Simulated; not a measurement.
# Relaxation around Ta on the Ba site in BaO

Ta on the Ba site in BaO, a crystal with space group Fm3̄m: charge state +1, in a supercell of 54 atoms. The atoms were relaxed with r²SCAN.

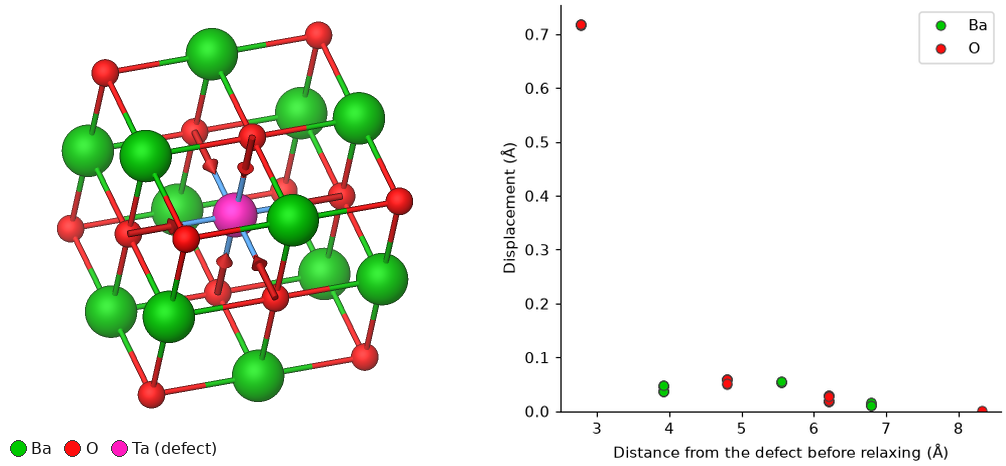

Left: the surroundings of the defect before relaxing, with arrows 2 times as long as the displacements. Right: how far each other atom moves.

The nearest neighbours of the Ta atom are six O. Their distance from it shrinks from 2.77 to 2.05 Å on average. The largest displacement of another atom is 0.72 Å; beyond 5.9 Å, half the shortest distance between a defect and its periodic image, no atom moves by more than 0.03 Å.

Cost of the run (relaxation of atoms, r2SCAN, Ba26TaO27, 54 atoms, charge +1, k-mesh 1×1×1, cutoff 500 eV): 8.9 min of wall time on 4 threads of Arm Neoverse V2, shared host.
